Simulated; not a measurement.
# NbWCN: one candidate of a structure search

Where does this trial cell of NbWCN go when cell and atoms are let free?

Computed with an electronic-structure code (DFT PBE, scalar-relativistic, plane waves, PAW, unless a step's input says otherwise).

1 further run of the same task is left out (set aside as unsound or not needed).

### Step 1. The structure to begin with

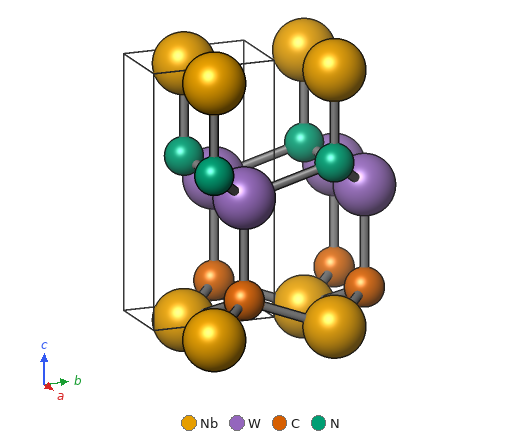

The starting structure, seen slightly off an axis (niobium amber, tungsten purple, carbon orange, nitrogen teal). 2×2×1 cells are drawn.

As a file:

```cif
data_structure
_symmetry_space_group_name_H-M 'P3m1'
_symmetry_Int_Tables_number 156
_cell_length_a 3.1927
_cell_length_b 3.1927
_cell_length_c 5.1910
_cell_angle_alpha 90.000
_cell_angle_beta 90.000
_cell_angle_gamma 120.000
_cell_volume 45.82
loop_
_atom_site_label
_atom_site_type_symbol
_atom_site_symmetry_multiplicity
_atom_site_Wyckoff_symbol
_atom_site_fract_x
_atom_site_fract_y
_atom_site_fract_z
_atom_site_occupancy
Nb1 Nb 1 a 0.00000 0.00000 0.99731 1
W1 W 1 c 0.66667 0.33333 0.50716 1
C1 C 1 c 0.66667 0.33333 0.10860 1
N1 N 1 a 0.00000 0.00000 0.63692 1
```

The cell is invented: species swapped into a database cell of AlSiCN (P3m1, No. 156), with W on the Al sites and Nb on the Si sites. The dimensions are guesses.

### Step 2. Probe: one point on a coarse mesh

File input.yaml:

```yaml
crystal:
  lattice:
    - [3.19268135, 0.0, 0.0]
    - [-1.59634068, 2.76494316, 0.0]
    - [0.0, 0.0, 5.19102085]
  atoms:
    - { symbol: Nb, position: [0.66666667, 0.33333333, 0.99730998] }
    - { symbol: W, position: [0.33333333, 0.66666667, 0.50716102] }
    - { symbol: C, position: [0.33333333, 0.66666667, 0.108605] }
    - { symbol: "N", position: [0.66666667, 0.33333333, 0.63692403] }
basis:
  ecutwfc: 420
kpoints:
  mp_grid: { grid: [6, 6, 4] }
hamiltonian:
  xc: pbe
scf:
  occupations: { method: gaussian, width: 0.1 }
  lower_state_search: "off"
output:
  forces: true
  stress: true
  eigenvalues: true
```

On the command line:

```sh
$ dft run input.yaml --threads 1 --pin off --max-ram 2560MiB --backend cpu --events-out ev --progress --plain --runs-dir out
```

What it wrote, shortened:

```text
Warning: RAYON_NUM_THREADS=1 ignored (pool sized by the plan → 1); use --threads N
[...]
Pseudopotentials: kind: paw
Pseudopotential: Nb, paw, valence charge 13, recommended cutoff 420 eV (normal), Nb.paw
Pseudopotential: W, paw, valence charge 14, recommended cutoff 420 eV (normal), W.paw
Pseudopotential: C, paw, valence charge 4, recommended cutoff 420 eV (normal), C.paw
Pseudopotential: N, paw, valence charge 5, recommended cutoff 420 eV (normal), N.paw
Functional definition: PBE
[...]
Crystal: 4 atoms, lattice volume = 45.824 Å³
Basis set: ecut = 420 eV, 917 PW (Γ), exchange–correlation on 48×48×72 points (8 copies of the dense FFT grid, shifted against one another)
Bands: 22, of which v1, the nominal top of the filled ones, is band 18 counted from 1 (17 counted from 0)
Symmetry: 6 space group operations
Space group: P3m1 (ITA 156), of the structure as read, at distance tolerance 3.6e-5 Å
k-points: 24 of 144 (time reversal used)
[...]
SCF iter   1: F=—  HF=-15570.370007 eV  |F-HF|=—  |Δ(HF+E_count)|=         —  Δρ=1.51e-2  dr2=1.23e-1  ethr=1.77e-3  ⟨swp⟩=5.0  Hψ=2416  notcnv=0
[...]
SCF iter   7: F=-15570.349678 eV  HF=-15570.349678 eV  |F-HF|=2.10e-9  |Δ(HF+E_count)|=   6.22e-9  Δρ=2.45e-6  dr2=4.04e-9  ethr=2.78e-10  ⟨swp⟩=4.8  Hψ=1895  notcnv=0
[...]
SCF converged after 7 iterations
Free energy (F): -15570.349678 eV
[...]
E sigma→0 (E₀):  -15570.343624 eV
Entropy (-TS):   -0.012107 eV (-3.027 meV/atom)
Fermi energy:    18.778536 eV
[...]
--- Forces (eV/Å), atoms counted from 1 ---
  atom   1  Nb     0.00000000     0.00000000     1.20213471
  atom   2  W     -0.00000000    -0.00000000    -2.90992568
  atom   3  C     -0.00000000    -0.00000000     3.27387093
  atom   4  N      0.00000000     0.00000000    -1.56610366
[...]
--- Stress (GPa, compression-positive) ---
       52.041655       0.000000      -0.000000
        0.000000      52.041655      -0.000000
       -0.000000      -0.000000      42.909540
  P = ⅓ Tr σ = 48.9976 GPa (489.976 kbar)
--- Band table (eV; the first three rows and the last of 24) ---
  k-point 0: bands = ["-55.8772", "-36.3473", "-20.3005", "-20.1322", "-20.1322", "-12.9690", "-12.3422", "-12.3422", "1.1592", "6.4731", "11.2095", "11.2095", "11.5650", "13.2339", "13.5703", "13.5703", "17.7683", "17.7683", "19.8327", "20.4397", "20.4397", "20.5078"]
[...]
```

It took 2.3 s on 1 thread of AMD EPYC 7R43 (Zen 3), shared host; peak memory 0.39 GiB.

The probe gives pressure 49.0 GPa, largest force 3.27 eV/Å, gap on this mesh none (metal). A guess like this is first relaxed loosely on the coarse mesh.

### Step 3. A loose first relaxation

Edit input.yaml of step 2 so:

```diff
@@ -23 +23,6 @@
   eigenvalues: true
+relax:
+  adjacent_minimum: "off"
+  f_tol: 0.04
+  max_steps: 70
+  cell: { stress_tol: 0.4 }
```

On the command line:

```sh
$ dft run input.yaml --threads 1 --pin off --max-ram 2560MiB --backend cpu --events-out ev --progress --plain --runs-dir out
```

What it wrote:

```text
Warning: RAYON_NUM_THREADS=1 ignored (pool sized by the plan → 1); use --threads N
Engine: dft, x86_64-unknown-linux-gnu
[... 6 set-up lines as earlier in the session ...]
  parameter kappa = 0.804
  parameter beta = 0.06672455060314922
  exchange = pbe_x(kappa = kappa, mu = beta*pi^2/3)
  correlation = pbe_c(beta = beta)
Crystal: 4 atoms, lattice volume = 45.824 Å³
Basis set: ecut = 420 eV, 917 PW (Γ), exchange–correlation on 48×48×72 points (8 copies of the dense FFT grid, shifted against one another)
Bands: 22, of which v1, the nominal top of the filled ones, is band 18 counted from 1 (17 counted from 0)
[... 2 set-up lines as earlier in the session ...]
k-points: 24 of 144 (time reversal used)
Non-local potential: Nb, projectors of the file, l = 0: 3, l = 1: 2, l = 2: 2, l = 3: 1
Non-local potential: W, projectors of the file, l = 0: 3, l = 1: 2, l = 2: 2, l = 3: 1
Non-local potential: C, projectors of the file, l = 0: 2, l = 1: 2, l = 2: 1
Non-local potential: N, projectors of the file, l = 0: 2, l = 1: 2, l = 2: 1
PAW form: soft (Blöchl's): semilocal exchange-correlation on the pseudo side does not see the compensation charge
PAW one-centre angular grid: Nb, 590 points (default); XC on 64 Gauss nodes
PAW one-centre angular grid: W, 590 points (default); XC on 64 Gauss nodes
PAW one-centre angular grid: C, 110 points (default); XC on 64 Gauss nodes
PAW one-centre angular grid: N, 110 points (default); XC on 64 Gauss nodes
Initial density: superposition of atomic densities (neutral atoms: chi_scale 0, normalization atom), corrected by the library's trained network
Initial wavefunctions: pseudopotential atomic-orbital guess
Functional: x = pbe(κ = 0.804, μ = 0.2195149727645171), c = pbe(β = 0.06672455060314922)
SCF iter   1: F=—  HF=-15570.370007 eV  |F-HF|=—  |Δ(HF+E_count)|=         —  Δρ=1.51e-2  dr2=1.23e-1  ethr=1.77e-3  ⟨swp⟩=5.0  Hψ=2416  notcnv=0
preconditioner: auto → Kerker (q_TF=auto, 2.621 Å⁻¹)  [metal: Δε(μ)=0.060 eV  Ē_g=8.334 eV  σ=0.100 eV  W_gap=0.32  n_scr=22 (ndim 8)  ℏωp=24.5 eV  f_vac=0.000  D(μ)=2.17/eV (n_scr^D=22)]
SCF iter   2: F=—  HF=-15570.353707 eV  |F-HF|=—  |Δ(HF+E_count)|=   1.63e-2  Δρ=7.22e-3  dr2=3.01e-2  ethr=3.41e-4  ⟨swp⟩=1.0  Hψ=720  notcnv=0
SCF iter   3: F=—  HF=-15570.349677 eV  |F-HF|=—  |Δ(HF+E_count)|=   4.03e-3  Δρ=1.38e-3  dr2=8.99e-4  ethr=8.37e-5  ⟨swp⟩=2.2  Hψ=687  notcnv=0
SCF iter   4: F=—  HF=-15570.349684 eV  |F-HF|=—  |Δ(HF+E_count)|=   6.79e-6  Δρ=3.59e-4  dr2=5.98e-5  ethr=2.50e-6  ⟨swp⟩=2.2  Hψ=768  notcnv=0
SCF iter   5: F=—  HF=-15570.349678 eV  |F-HF|=—  |Δ(HF+E_count)|=   6.11e-6  Δρ=6.85e-5  dr2=3.06e-6  ethr=1.66e-7  ⟨swp⟩=2.2  Hψ=822  notcnv=0
SCF iter   6: F=—  HF=-15570.349678 eV  |F-HF|=—  |Δ(HF+E_count)|=   2.82e-9  Δρ=1.26e-5  dr2=1.01e-7  ethr=8.51e-9  ⟨swp⟩=2.5  Hψ=823  notcnv=0
SCF iter   7: F=-15570.349678 eV  HF=-15570.349678 eV  |F-HF|=2.08e-9  |Δ(HF+E_count)|=   6.05e-9  Δρ=2.45e-6  dr2=4.01e-9  ethr=2.78e-10  ⟨swp⟩=4.8  Hψ=1892  notcnv=0
SCF 1 converged in 7 iterations: F = -15570.349678 eV  dr2 = 4.01e-9
relax step   1: F+E_penalty+E_count = -15570.34967752 eV  Δ(F+E_penalty+E_count) = +0.000e0 eV  max|allowed force component| = 3.274e0 eV/Å  Δτ_max = 0.0000 Å  P = +48.998 GPa  Ω = 45.824 Å³  (7 SCF iters, dr2 threshold 1.00e-7 eV, accepted)
Crystal: 4 atoms, lattice volume = 52.758 Å³
Basis set: ecut = 420 eV, 1039 PW (Γ), exchange–correlation on 48×48×72 points (8 copies of the dense FFT grid, shifted against one another)
Initial density: handed on by an earlier stage of this run
Initial wavefunctions: those handed on with the density
SCF iter   1: F=—  HF=-15571.870514 eV  |F-HF|=—  |Δ(HF+E_count)|=         —  Δρ=3.84e-2  dr2=1.86e0  ethr=3.10e-3  ⟨swp⟩=6.9  Hψ=2599  notcnv=0
preconditioner: auto → Kerker (q_TF=auto, 2.560 Å⁻¹)  [metal: Δε(μ)=0.094 eV  Ē_g=7.449 eV  σ=0.100 eV  W_gap=0.49  n_scr=22 (ndim 8)  ℏωp=22.9 eV  f_vac=0.000  D(μ)=2.51/eV (n_scr^D=22)]
SCF iter   2: F=—  HF=-15571.660068 eV  |F-HF|=—  |Δ(HF+E_count)|=   2.10e-1  Δρ=1.73e-2  dr2=4.98e-1  ethr=3.10e-3  ⟨swp⟩=1.4  Hψ=734  notcnv=0
SCF iter   3: F=—  HF=-15571.590758 eV  |F-HF|=—  |Δ(HF+E_count)|=   6.93e-2  Δρ=3.73e-3  dr2=9.63e-3  ethr=1.38e-3  ⟨swp⟩=2.1  Hψ=754  notcnv=0
SCF iter   4: F=—  HF=-15571.588890 eV  |F-HF|=—  |Δ(HF+E_count)|=   1.87e-3  Δρ=1.16e-3  dr2=9.61e-4  ethr=2.67e-5  ⟨swp⟩=2.4  Hψ=906  notcnv=0
SCF iter   5: F=—  HF=-15571.588876 eV  |F-HF|=—  |Δ(HF+E_count)|=   1.48e-5  Δρ=3.42e-4  dr2=8.21e-5  ethr=2.67e-6  ⟨swp⟩=2.4  Hψ=744  notcnv=0
SCF iter   6: F=—  HF=-15571.588876 eV  |F-HF|=—  |Δ(HF+E_count)|=   3.24e-7  Δρ=8.93e-5  dr2=6.42e-6  ethr=2.28e-7  ⟨swp⟩=2.0  Hψ=730  notcnv=0
SCF iter   7: F=—  HF=-15571.588877 eV  |F-HF|=—  |Δ(HF+E_count)|=   9.30e-7  Δρ=2.54e-5  dr2=6.38e-7  ethr=1.78e-8  ⟨swp⟩=2.0  Hψ=723  notcnv=0
SCF iter   8: F=-15571.588877 eV  HF=-15571.588877 eV  |F-HF|=2.29e-8  |Δ(HF+E_count)|=   1.80e-8  Δρ=7.34e-6  dr2=5.22e-8  ethr=1.11e-9  ⟨swp⟩=5.1  Hψ=2060  notcnv=0
SCF 2 converged in 8 iterations: F = -15571.588877 eV  dr2 = 5.22e-8
relax step   2: F+E_penalty+E_count = -15571.58887684 eV  Δ(F+E_penalty+E_count) = -1.239e0 eV  max|allowed force component| = 1.592e0 eV/Å  Δτ_max = 0.0651 Å  P = +1.214 GPa  Ω = 52.758 Å³  energy of the carried Pulay correction = -1.393e-2 eV  (8 SCF iters, dr2 threshold 4.00e-7 eV, accepted)
Crystal: 4 atoms, lattice volume = 53.243 Å³
Basis set: ecut = 420 eV, 1051 PW (Γ), exchange–correlation on 48×48×72 points (8 copies of the dense FFT grid, shifted against one another)
iter 1 solved again at ethr=1.76e-4 eV; its pass at ethr=3.10e-3 eV (dr2=6.34e-2 eV) is discarded
SCF iter   1: F=—  HF=-15571.843797 eV  |F-HF|=—  |Δ(HF+E_count)|=         —  Δρ=1.27e-2  dr2=6.24e-2  ethr=1.76e-4  ⟨swp⟩=1.0  Hψ=3301  notcnv=0
preconditioner: auto → Kerker (q_TF=auto, 2.556 Å⁻¹)  [metal: Δε(μ)=0.092 eV  Ē_g=7.498 eV  σ=0.100 eV  W_gap=0.44  n_scr=22 (ndim 8)  ℏωp=22.8 eV  f_vac=0.000  D(μ)=0.88/eV (n_scr^D=2)]
SCF iter   2: F=—  HF=-15571.831144 eV  |F-HF|=—  |Δ(HF+E_count)|=   1.27e-2  Δρ=7.02e-3  dr2=1.99e-2  ethr=1.73e-4  ⟨swp⟩=1.0  Hψ=529  notcnv=0
SCF iter   3: F=—  HF=-15571.825823 eV  |F-HF|=—  |Δ(HF+E_count)|=   5.32e-3  Δρ=9.18e-4  dr2=4.67e-4  ethr=5.54e-5  ⟨swp⟩=2.0  Hψ=737  notcnv=0
SCF iter   4: F=—  HF=-15571.825834 eV  |F-HF|=—  |Δ(HF+E_count)|=   1.07e-5  Δρ=2.85e-4  dr2=5.73e-5  ethr=1.30e-6  ⟨swp⟩=2.0  Hψ=717  notcnv=0
SCF iter   5: F=—  HF=-15571.825740 eV  |F-HF|=—  |Δ(HF+E_count)|=   9.38e-5  Δρ=6.66e-5  dr2=2.82e-6  ethr=1.59e-7  ⟨swp⟩=2.0  Hψ=709  notcnv=0
SCF iter   6: F=-15571.825741 eV  HF=-15571.825741 eV  |F-HF|=3.16e-8  |Δ(HF+E_count)|=   6.01e-7  Δρ=2.24e-5  dr2=2.81e-7  ethr=1.11e-9  ⟨swp⟩=6.4  Hψ=2391  notcnv=0
SCF 3 converged in 6 iterations: F = -15571.825741 eV  dr2 = 2.81e-7
relax step   3: F+E_penalty+E_count = -15571.82574061 eV  Δ(F+E_penalty+E_count) = -2.369e-1 eV  max|allowed force component| = 7.918e-1 eV/Å  Δτ_max = 0.0764 Å  P = -1.774 GPa  Ω = 53.243 Å³  energy of the carried Pulay correction = -1.483e-2 eV  (6 SCF iters, dr2 threshold 4.00e-7 eV, accepted)
[... from here on, the SCF cycles and remarks between the steps are left out ...]
relax step   4: F+E_penalty+E_count = -15571.92379265 eV  Δ(F+E_penalty+E_count) = -9.805e-2 eV  max|allowed force component| = 1.949e0 eV/Å  Δτ_max = 0.0969 Å  P = -1.726 GPa  Ω = 52.931 Å³  energy of the carried Pulay correction = -1.425e-2 eV  (7 SCF iters, dr2 threshold 4.00e-7 eV, accepted)
relax step   5: F+E_penalty+E_count = -15572.03236624 eV  Δ(F+E_penalty+E_count) = -1.086e-1 eV  max|allowed force component| = 4.782e-1 eV/Å  Δτ_max = 0.0419 Å  P = +5.822 GPa  Ω = 50.797 Å³  energy of the carried Pulay correction = -1.019e-2 eV  (7 SCF iters, dr2 threshold 4.00e-7 eV, accepted)
relax step   6: F+E_penalty+E_count = -15572.05438812 eV  Δ(F+E_penalty+E_count) = -2.202e-2 eV  max|allowed force component| = 1.472e-1 eV/Å  Δτ_max = 0.0072 Å  P = +0.142 GPa  Ω = 51.851 Å³  energy of the carried Pulay correction = -1.222e-2 eV  (7 SCF iters, dr2 threshold 4.00e-7 eV, accepted)
relax step   7: F+E_penalty+E_count = -15572.05817001 eV  Δ(F+E_penalty+E_count) = -3.782e-3 eV  max|allowed force component| = 7.796e-2 eV/Å  Δτ_max = 0.0099 Å  P = -0.268 GPa  Ω = 51.798 Å³  energy of the carried Pulay correction = -1.212e-2 eV  (6 SCF iters, dr2 threshold 4.00e-7 eV, accepted)
relax step   8: F+E_penalty+E_count = -15572.05848353 eV  Δ(F+E_penalty+E_count) = -3.135e-4 eV  max|allowed force component| = 3.831e-2 eV/Å  Δτ_max = 0.0030 Å  P = +0.080 GPa  Ω = 51.725 Å³  energy of the carried Pulay correction = -1.198e-2 eV  (6 SCF iters, dr2 threshold 4.00e-7 eV, accepted)
relax step   9: F+E_penalty+E_count = -15572.10976578 eV  Δ(F+E_penalty+E_count) = -5.128e-2 eV  max|allowed force component| = 3.162e-2 eV/Å  Δτ_max = 0.0000 Å  P = +1.193 GPa  Ω = 51.725 Å³  stress off target by 2.68e0 GPa  SCF on the basis re-selected at this cell (its energy is not comparable with the rows above)  (6 SCF iters)
relax step  10: F+E_penalty+E_count = -15572.11215277 eV  Δ(F+E_penalty+E_count) = -2.387e-3 eV  max|allowed force component| = 2.523e-2 eV/Å  Δτ_max = 0.0037 Å  P = -0.133 GPa  Ω = 51.912 Å³  energy of the carried Pulay correction = -3.929e-4 eV  (6 SCF iters, dr2 threshold 4.00e-7 eV, accepted)
Basis set: ecut = 420 eV, 1005 PW (Γ), exchange–correlation on 48×48×90 points (8 copies of the dense FFT grid, shifted against one another)
iter 1 solved again at ethr=2.23e-8 eV; its pass at ethr=3.10e-3 eV (dr2=8.02e-6 eV) is discarded
SCF iter   1: F=—  HF=-15572.112585 eV  |F-HF|=—  |Δ(HF+E_count)|=         —  Δρ=6.65e-5  dr2=2.10e-7  ethr=2.23e-8  ⟨swp⟩=3.0  Hψ=3784  notcnv=0
preconditioner: auto → Kerker (q_TF=auto, 2.567 Å⁻¹)  [metal: Δε(μ)=0.080 eV  Ē_g=7.468 eV  σ=0.100 eV  W_gap=0.42  n_scr=22 (ndim 8)  ℏωp=23.0 eV  f_vac=0.000  D(μ)=1.95/eV (n_scr^D=22)]
SCF iter   2: F=—  HF=-15572.112611 eV  |F-HF|=—  |Δ(HF+E_count)|=   2.61e-5  Δρ=3.44e-5  dr2=8.01e-8  ethr=5.84e-10  ⟨swp⟩=2.0  Hψ=802  notcnv=0
SCF iter   3: F=—  HF=-15572.112613 eV  |F-HF|=—  |Δ(HF+E_count)|=   1.78e-6  Δρ=2.59e-6  dr2=8.08e-9  ethr=2.22e-10  ⟨swp⟩=2.0  Hψ=746  notcnv=0
iter 4 did not close the SCF: its close was put off for the readings that it lacked (scf_convergence_deferred on its scf_iter line)
SCF iter   4: F=-15572.112613 eV  HF=-15572.112613 eV  |F-HF|=4.98e-10  |Δ(HF+E_count)|=  8.84e-10  Δρ=1.14e-6  dr2=1.72e-9  ethr=2.24e-11  ⟨swp⟩=2.5  Hψ=736  notcnv=0
iter 5 did not close the SCF: its close was put off for the readings that it lacked (scf_convergence_deferred on its scf_iter line)
SCF iter   5: F=-15572.112613 eV  HF=-15572.112613 eV  |F-HF|=2.55e-11  |Δ(HF+E_count)|=  4.64e-10  Δρ=3.77e-7  dr2=6.42e-11  ethr=4.79e-12  ⟨swp⟩=2.0  Hψ=720  notcnv=0
SCF iter   6: F=-15572.112613 eV  HF=-15572.112613 eV  |F-HF|=7.28e-12  |Δ(HF+E_count)|=  5.46e-12  Δρ=1.57e-7  dr2=7.73e-12  ethr=1.00e-12  ⟨swp⟩=2.0  Hψ=1512  notcnv=0
SCF 11 converged in 6 iterations: F = -15572.112613 eV  dr2 = 7.73e-12
relax step  11: F+E_penalty+E_count = -15572.11261311 eV  Δ(F+E_penalty+E_count) = -4.603e-4 eV  max|allowed force component| = 2.519e-2 eV/Å  Δτ_max = 0.0000 Å  P = -0.132 GPa  Ω = 51.912 Å³  stress off target by 2.88e-1 GPa  SCF on the basis re-selected at this cell (its energy is not comparable with the rows above)  (6 SCF iters)
basis re-selected at this cell: Δ(F+E_penalty+E_count) = -4.603e-4 eV, ΔP = +0.001 GPa vs the last step (what re-selecting the basis moved, of the pressure what is left beyond the Pulay correction that the steps carried, after the strain that the cell walked since its last selection, with what the two solves' SCF thresholds leave and, on support functions, any second-order correction that the steps lacked; it is no measure of the basis error at this ecutwfc). The dense FFT grid was sized anew with the basis: this SCF ran on 24×24×45 points, the steps before it on 24×24×40, so part of this shift can come from that change (see relax.cell in the input reference). This SCF's stress stands 2.88e-1 GPa from its target on what of the cell is left free (relax.cell.stress_tol is 4.00e-1 GPa) and its largest allowed force component is 2.52e-2 eV/Å (relax.f_tol is 4.00e-2 eV/Å): within both
SCF converged after 6 iterations
Free energy (F): -15572.112613 eV
Harris-Foulkes:  -15572.112613 eV  (|F-HF|=7.28e-12)
Internal energy: -15572.102857 eV  (E = F + TS)
E sigma→0 (E₀):  -15572.107735 eV
Entropy (-TS):   -0.009757 eV (-2.439 meV/atom)
Fermi energy:    15.843818 eV
--- Per-component energies (eV) ---
  E_band       = -225.123487
  E_kinetic    = 1063.485532
  E_local      = -1885.813389  (includes V_loc(G=0)·N_el)
  E_nonlocal   = 192.027434
  E_hartree    = 624.512794
  E_xc         = -549.843982
  E_vxc        = -586.618455  (∫ρ·V_xc dr)
  E_paw        = -11861.421948  (= ΣΔE_a)
  E_vpaw       = -257.230247  (= ΣTr[D̂ρ^β])
  E_aug_tail   = 0.000052  (compensation charges beyond the density's cutoff)
  E_ewald      = -3155.049350
  E_smearing   = -0.009757  (= −TS)
  E_closure    = -0.000000  (closes the sum)
  Σ components = -15572.112613   (vs F -15572.112613, Δ=0.00e0)
--- Forces (eV/Å), atoms counted from 1 ---
  atom   1  Nb     0.00000000     0.00000000     0.01169743
  atom   2  W     -0.00000000    -0.00000000     0.01928993
  atom   3  C     -0.00000000    -0.00000000    -0.00579489
  atom   4  N      0.00000000    -0.00000000    -0.02519165
  max |Σ_I F_I| component: 8.24e-7 eV/Å
--- Stress (GPa, compression-positive) ---
       -0.287610       0.000000      -0.000000
        0.000000      -0.287610      -0.000000
       -0.000000      -0.000000       0.178158
  P = ⅓ Tr σ = -0.1324 GPa (-1.324 kbar)
--- Band table (eV; the first three rows and the last of 24) ---
  k-point 0: bands = ["-58.8287", "-39.2835", "-23.1285", "-22.9399", "-22.9399", "-15.6389", "-15.0873", "-15.0873", "-0.3682", "4.5517", "9.0119", "10.3923", "10.6130", "10.6130", "12.6089", "12.6089", "15.5091", "15.5775", "15.5775", "16.8957", "17.4825", "17.4825"]
  k-point 1: bands = ["-58.8287", "-39.2835", "-23.1276", "-22.9399", "-22.9399", "-15.6427", "-15.0873", "-15.0873", "-0.3024", "4.4709", "8.9210", "10.2091", "10.6373", "10.6373", "12.5235", "12.5235", "15.7566", "15.7566", "15.9428", "17.2519", "17.2519", "17.4855"]
  k-point 2: bands = ["-58.8287", "-39.2835", "-23.1268", "-22.9399", "-22.9399", "-15.6465", "-15.0873", "-15.0873", "-0.2339", "4.3848", "8.8430", "10.0432", "10.6633", "10.6633", "12.4389", "12.4389", "16.0176", "16.0176", "16.3112", "16.9341", "16.9341", "18.4882"]
  k-point 23: bands = ["-58.8073", "-39.2012", "-23.2169", "-23.1727", "-23.0608", "-15.5781", "-15.5219", "-15.4981", "0.6073", "5.5446", "9.4575", "10.1366", "10.1715", "10.9447", "12.6011", "12.9481", "14.5134", "15.2450", "16.6203", "16.8959", "18.4818", "18.8134"]
--- Relaxed structure (9 steps of the walk, 9 accepted, 2 SCFs on fresh bases) ---
  F+E_penalty+E_count = -15572.11261311 eV   max|allowed force component| = 2.519e-2 eV/Å   (the final SCF, on the basis selected at the relaxed cell)
  cell:  # Å, volume = 51.9125 Å³
    - [3.1552196103382517, 2.852879250429264e-9, -2.3457692520764663e-18]
    - [-1.5776098076397918, 2.7325003356453244, -6.408760779505762e-18]
    - [-3.8140157787288615e-18, -1.4234100718566124e-17, 6.021186654606392]
  atoms:
    - { symbol: Nb, position: [0.6666666666666665, 0.33333333333333326, 0.9803713999667025] }
    - { symbol: W, position: [0.33333333333333337, 0.6666666666666665, 0.47356330836125543] }
    - { symbol: C, position: [0.33333333333333337, 0.6666666666666665, 0.14923750742227174] }
    - { symbol: N, position: [0.6666666666666665, 0.33333333333333326, 0.6468278142497701] }
```

It took 29 s on 1 thread of AMD EPYC 7R43 (Zen 3), shared host; peak memory 0.42 GiB.

The steps of the relaxation:

```
step  energy from step 1 (eV/cell)  largest force component (eV/Å)  pressure (GPa)  volume (Å³)
   1                        0.0000                          3.2739           49.00        45.82
   2                       -1.2392                          1.5919            1.21        52.76
   3                       -1.4761                          0.7918           -1.77        53.24
   4                       -1.5741                          1.9487           -1.73        52.93
   5                       -1.6827                          0.4782            5.82        50.80
   6                       -1.7047                          0.1472            0.14        51.85
   7                       -1.7085                          0.0780           -0.27        51.80
   8                       -1.7088                          0.0383            0.08        51.73
   9                       -1.7601                          0.0316            1.19        51.73
  10                       -1.7625                          0.0252           -0.13        51.91
  11                       -1.7629                          0.0252           -0.13        51.91
```

Step 1 is the start. Steps 9, 11 each repeat the geometry before them on a plane-wave basis chosen anew, so the energy can jump there without any move.

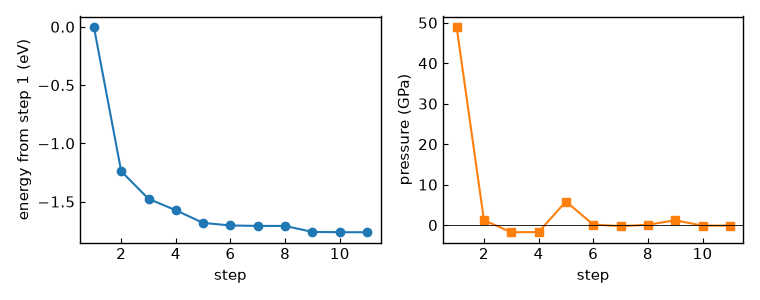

Energy and pressure along the relaxation.

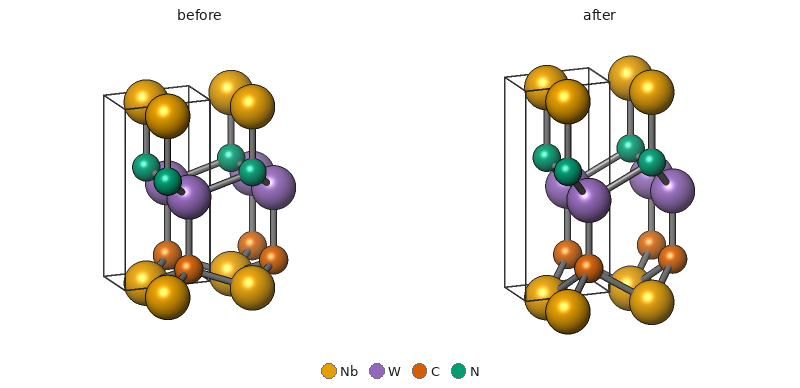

Before and after, at one scale.

|  | before | after | change |
| --- | --- | --- | --- |
| a (Å) | 3.193 | 3.155 | -1.2 % |
| b (Å) | 3.193 | 3.155 | -1.2 % |
| c (Å) | 5.191 | 6.021 | +16.0 % |
| volume (Å³/atom) | 11.46 | 12.98 | +13.3 % |
| shortest distance (Å) | 1.871 | 1.953 | +4.4 % |
| space group (0.01 Å) | P3m1 | P3m1 | same |

Forces and stress were held to the start's 6 operations: a distortion of lower symmetry was not tested.

(Continued in part 2 of 2.)
